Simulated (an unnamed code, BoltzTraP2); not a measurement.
# HfO2: band edges, effective masses and transport, part 2 of 4

Wanted: the gap, valleys, effective masses and constant-relaxation-time transport of HfO2.

unnamed code; DFT PBEsol, scalar-relativistic, plane waves, PAW.

So far, gap on the ground-state mesh (eV): step 2 (a first look on a coarse mesh) 4.05; step 3 (relaxing the atoms, k-mesh 6×6×6, smearing width 0.02 eV) 3.98.

## 4. Band mesh and path

Transport needs the bands over the whole zone. They are solved at fixed density on 10×8×8 points, with empty bands.

input.yaml reads:

```yaml
crystal:
  lattice:
    - [5.118, 0.0, 0.0]
    - [0.0, 5.1857, 0.0]
    - [-0.858663, 0.0, 5.213867]
  atoms:
    - { symbol: Hf, position: [0.2765306997, 0.0427986098, 0.2083128589] }
    - { symbol: Hf, position: [0.7234693003, 0.5427986098, 0.2916871411] }
    - { symbol: Hf, position: [0.7234693003, 0.9572013902, 0.7916871411] }
    - { symbol: Hf, position: [0.2765306997, 0.4572013902, 0.7083128589] }
    - { symbol: O, position: [0.4484881682, 0.7579465589, 0.4789457083] }
    - { symbol: O, position: [0.5515118318, 0.2579465589, 0.0210542917] }
    - { symbol: O, position: [0.5515118318, 0.2420534411, 0.5210542917] }
    - { symbol: O, position: [0.4484881682, 0.7420534411, 0.9789457083] }
    - { symbol: O, position: [0.0700213177, 0.3345281569, 0.3437405254] }
    - { symbol: O, position: [0.9299786823, 0.8345281569, 0.1562594746] }
    - { symbol: O, position: [0.9299786823, 0.6654718431, 0.6562594746] }
    - { symbol: O, position: [0.0700213177, 0.1654718431, 0.8437405254] }
kpoints:
  mp_grid: { grid: [6, 6, 6] }
  band_path:
    path:
      - [0.0, 0.0, 0.0]
      - [0.0, 0.5, 0.0]
      - [0.0, 0.5, 0.5]
      - [0.0, 0.0, 0.5]
      - [0.0, 0.0, 0.0]
      - [-0.5, 0.0, 0.5]
      - [-0.5, 0.5, 0.5]
      - [0.0, 0.5, 0.0]
      - [-0.5, 0.5, 0.0]
      - [-0.5, 0.0, 0.0]
      - [0.0, 0.0, 0.0]
    npoints: 8
hamiltonian:
  xc: pbesol
scf:
  occupations: { method: gaussian, width: 0.01 }
  n_extra_bands: 18
output:
  eigenvalues: true
  boltztrap: { nscf_kmesh: [10, 8, 8] }
checkpoint:
  read: start.run
  write: ck
  compress: false
  write_wavefunctions: false
  write_every: 100000
```

Command:

```
$ dft run input.yaml --threads 4 --pin off --max-ram 16384MiB --backend cpu --events-out ev --progress --plain --runs-dir out
```

Numbers of over 12 decimals in the logs are rounded to 6 here.

What it wrote:

```text
Warning: checkpoint.read: basis.xc_grid differs: saved 2, current 1 (points along each axis for each point of the dense box; where the key is left out runs that use forces, runs that use the stress, dielectric runs by a finite field, finite-displacement phonons, runs of phonons.displacement_patterns under a GGA or a meta-GGA, phonons by method: dfpt, dielectric runs by the response, runs on support functions, runs on [...]
[...]
Crystal: 12 atoms, lattice volume = 138.378 Å³
Basis set: ecut = 420 eV, 2699 PW (Γ)
Bands: 94, of which v1, the nominal top of the filled ones, is band 76 counted from 1 (75 counted from 0)
Symmetry: 4 space group operations
[...]
k-points: 80 of 216
[...]
SCF iter   1: F=—  HF=-66901.142649 eV  |F-HF|=—  |Δ(HF+E_count)|=         —  Δρ=1.18e-6  dr2=9.27e-10  ethr=1.05e-7  ⟨swp⟩=4.0  Hψ=46600  notcnv=0
eigensolver tolerance schedule: the retry pair's looser diagonalisation over-reported the residual by 171400.57 of it (diagonalisation noise at an unbounded share of the residual, at the tolerance the schedule requests for it); recorded, not acted on — ethr = c·dr2/N_el stays at c = 1.0e-1
[...]
SCF iter   2: F=—  HF=-66901.142649 eV  |F-HF|=—  |Δ(HF+E_count)|=   5.30e-8  Δρ=1.05e-6  dr2=1.04e-9  ethr=1.00e-12  ⟨swp⟩=6.6  Hψ=29927  notcnv=0
SCF iter   3: F=-66901.142649 eV  HF=-66901.142649 eV  |F-HF|=1.46e-10  |Δ(HF+E_count)|=  7.28e-11  Δρ=5.33e-7  dr2=2.22e-10  ethr=1.00e-12  ⟨swp⟩=1.1  Hψ=17350  notcnv=0
SCF 1 converged in 3 iterations: F = -66901.142649 eV  dr2 = 2.22e-10
[...]
NSCF: frozen V_eff on 81 k-points
[...]
SCF converged after 3 iterations
Free energy (F): -66901.142649 eV
[...]
Internal energy: -66901.142649 eV  (E = F + TS)
E sigma→0 (E₀):  -66901.142649 eV
Fermi energy:    15.991542 eV
[...]
--- Band table (eV; the first three rows and the last of 80) ---
  k-point 0: bands = [... 72 lower, 13.4602, 13.4836, 13.7979, 14.0037, 18.4322, 19.0207, 19.1369, 19.4757, ... 14 higher]
  k-point 1: bands = [... 72 lower, 13.2603, 13.4481, 13.6952, 13.9113, 18.4816, 18.9579, 19.0189, 19.5778, ... 14 higher]
  k-point 2: bands = [... 72 lower, 13.2304, 13.3943, 13.4726, 13.6672, 18.5773, 18.8000, 19.0631, 19.3588, ... 14 higher]
  k-point 79: bands = [... 72 lower, 12.9245, 12.9245, 13.2609, 13.2609, 18.4923, 18.4923, 19.1961, 19.1961, ... 14 higher]
```

It took 57 s on 4 threads of Arm Neoverse V2, shared host; peak memory 1.4 GiB.

The electronic bands at the labelled points (eV, zero at the Fermi level of the run; v1 is the highest filled band, c1 the lowest empty one):

```
point     v4     v3     v2     v1    c1    c2    c3    c4
    Γ  -2.53  -2.51  -2.19  -1.99  2.44  3.03  3.15  3.48
    Z  -2.83  -2.83  -2.45  -2.45  2.94  2.94  3.53  3.53
    D  -2.90  -2.90  -2.64  -2.64  2.90  2.90  3.07  3.07
    B  -2.85  -2.85  -2.49  -2.49  2.70  2.70  3.17  3.17
    Γ  -2.53  -2.51  -2.19  -1.99  2.44  3.03  3.15  3.48
    A  -2.99  -2.99  -2.49  -2.49  2.32  2.32  3.46  3.46
    E  -3.07  -3.07  -2.73  -2.73  2.50  2.50  3.21  3.21
    Z  -2.83  -2.83  -2.45  -2.45  2.94  2.94  3.53  3.53
   C2  -2.92  -2.92  -2.61  -2.61  2.69  2.69  3.20  3.20
   Y2  -2.71  -2.58  -2.43  -2.08  1.99  3.04  3.16  3.21
    Γ  -2.53  -2.51  -2.19  -1.99  2.44  3.03  3.15  3.48
```

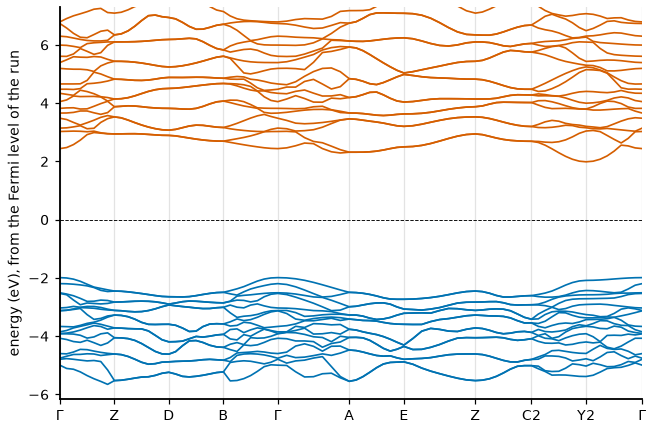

Electronic bands along the path; lines of filled and empty bands in two colours.

On this path the gap is indirect, 3.98 eV, with the valence top at Γ and the conduction bottom at Y2. The least direct gap is 4.07 eV.

## 5. Effective masses

Central differences along 13 directions give the curvature at each extremum. Two step lengths are used, which the caption names.

input.yaml, the sections that differ from step 4:

```yaml
kpoints:
  mp_grid: { grid: [6, 6, 6] }
output:
  eigenvalues: true
  eigenstates:
    kpoints:
      - [-0.5, 0.0, 0.0]
      - [-0.49348356, 0.0, -0.001093284]
      - [-0.5, 0.006602638, 0.0]
      - [-0.5, 0.0, 0.006638502]
      - [-0.495392181, 0.00466877, -0.000773068]
      - [-0.495392181, -0.00466877, -0.000773068]
      - [-0.495392181, 0.0, 0.003921061]
      - [-0.495392181, 0.0, -0.005467198]
      [... 151 more points cut here ...]
# crystal, hamiltonian, scf, checkpoint: as in step 4
```

What it wrote:

```text
[...]
Crystal: 12 atoms, lattice volume = 138.378 Å³
Basis set: ecut = 420 eV, 2699 PW (Γ)
Bands: 94, of which v1, the nominal top of the filled ones, is band 76 counted from 1 (75 counted from 0)
Symmetry: 4 space group operations
[...]
k-points: 80 of 216
[...]
SCF iter   3: F=-66901.142649 eV  HF=-66901.142649 eV  |F-HF|=1.46e-10  |Δ(HF+E_count)|=  7.28e-11  Δρ=5.33e-7  dr2=2.22e-10  ethr=1.00e-12  ⟨swp⟩=1.1  Hψ=17350  notcnv=0
SCF 1 converged in 3 iterations: F = -66901.142649 eV  dr2 = 2.22e-10
[...]
SCF converged after 3 iterations
Free energy (F): -66901.142649 eV
[...]
Internal energy: -66901.142649 eV  (E = F + TS)
E sigma→0 (E₀):  -66901.142649 eV
Fermi energy:    15.991542 eV
[...]
--- Band table (eV; the first three rows and the last of 80) ---
  k-point 0: bands = [... 72 lower, 13.4602, 13.4836, 13.7979, 14.0037, 18.4322, 19.0207, 19.1369, 19.4757, ... 14 higher]
  k-point 1: bands = [... 72 lower, 13.2603, 13.4481, 13.6952, 13.9113, 18.4816, 18.9579, 19.0189, 19.5778, ... 14 higher]
  k-point 2: bands = [... 72 lower, 13.2304, 13.3943, 13.4726, 13.6672, 18.5773, 18.8000, 19.0631, 19.3588, ... 14 higher]
  k-point 79: bands = [... 72 lower, 12.9245, 12.9245, 13.2609, 13.2609, 18.4923, 18.4923, 19.1961, 19.1961, ... 14 higher]
```

Elapsed: 41 s, on 4 threads; peak memory 1.2 GiB.

Numbers from this step:

- gap: 3.976 eV
- least direct gap at the extrema: 4.071 eV

Principal masses from central differences at 0.008 and 0.03 1/Å; none where several bands meet, where no mass tensor could be fitted or where the gap at the point is too small for a parabola. Band extrema:

```
      band  point    k1  k2  k3  valleys in the zone  degeneracy  E - E_VBM (eV)  direct gap there (eV)  m1 (m_e)  m2 (m_e)  m3 (m_e)  DOS mass of one valley (m_e)  conductivity mass (m_e)  non-parabolicity (1/eV)
conduction      Y  -0.5   0   0                    1           1           3.976                  4.071     0.974      1.02      3.75                          1.55                     1.32                        -
conduction      Γ     0   0   0                    1           1           4.428                  4.428     0.601     0.913      2.72                          1.14                    0.959                        -
   valence      Γ     0   0   0                    1           1               0                  4.428      1.87      2.07      6.93                             3                     2.58                        -
```

Cartesian directions of the cell. Directional masses, by row:

```
      band  point  branch from the edge  offset from the edge (eV)  m along 100 (m_e)  m along 010 (m_e)  m along 001 (m_e)  m along 110 (m_e)  m along 101 (m_e)  m along 011 (m_e)  m along 111 (m_e)
conduction      Y                     1                          0               1.17              0.973               2.55               1.06               1.11               1.41               1.06
conduction      Γ                     1                          0              0.921                0.6               2.65              0.727               1.22              0.981              0.911
   valence      Γ                     1                          0               6.83               1.84               2.03               2.94               3.06                  2               2.52
```

Band alignment, in eV, zero at the valence-band maximum:

```
              energy (eV)
conduction Y         3.98
conduction Γ         4.43
   valence Γ         0.00
```

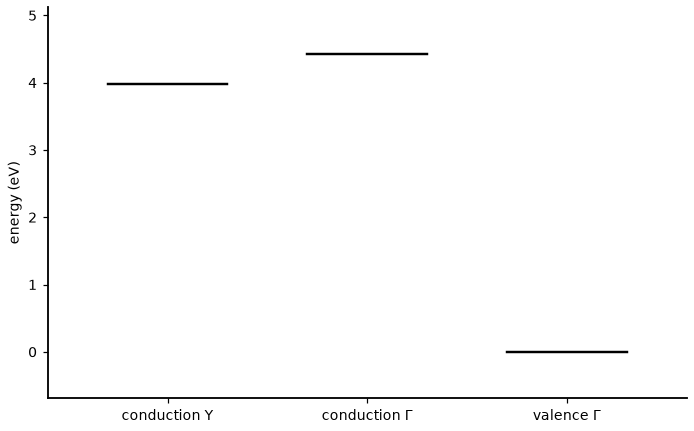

Band alignment.

The refined gap is 3.976 eV, within a few meV of the value on the ground-state mesh. Spin–orbit coupling is left out, and with these heavy atoms it can move the edges and change the masses.

(Part 2 of 4 ends here.)

[Launcher and loader lines and one remark on files are left out of these logs.]

[Logs are printed without paths, hosts, clocks, repeated set-up lines and the standing remarks that a program may print on its own settings, such as how far it seeks lower states.]

[Hosts, paths, dates, database ids (printed as entryN), source tags and the programs' standing remarks are cut or masked in the printed files.]
